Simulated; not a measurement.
# Heat capacity of Rb from its phonons

Rb in the cubic space group Fm3̄m, a = 6.787 Å. The phonons behind the curve were computed with LDA from force constants that density-functional perturbation theory gave on 2 × 2 × 2 wavevectors (a plane-wave cutoff of 571 eV and 8 × 8 × 8 k-points).

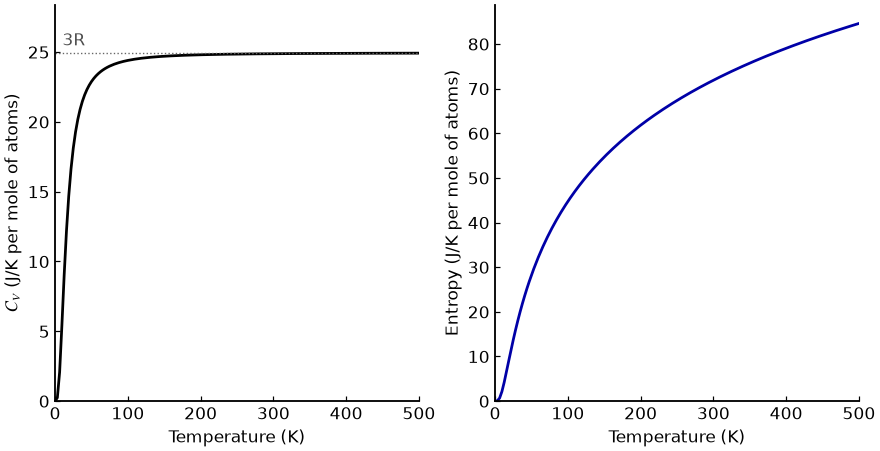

At 300 K the heat capacity is 24.9 J/K per mole of atoms, 100 % of the classical 3R = 24.9. It passes half of the classical value at 16 K. The highest phonon frequency is 54 cm⁻¹, which corresponds to 78 K: far below that temperature the stiffest modes are hardly excited. The vibrational entropy at 300 K is 71.9 J/K per mole of atoms. The calculation is harmonic and at constant volume, so a measured heat capacity at constant pressure lies somewhat higher at high temperature.

This is not the usual form of Rb, which has the space group Im3̄m.

Cost of the run (DFPT phonons and electron-phonon coupling, LDA, Rb, 1 atom, k-mesh 8×8×8, cutoff 571.4 eV, q-mesh 2×2×2): 30 s of wall time on 2 threads of Arm Neoverse V1, shared host.
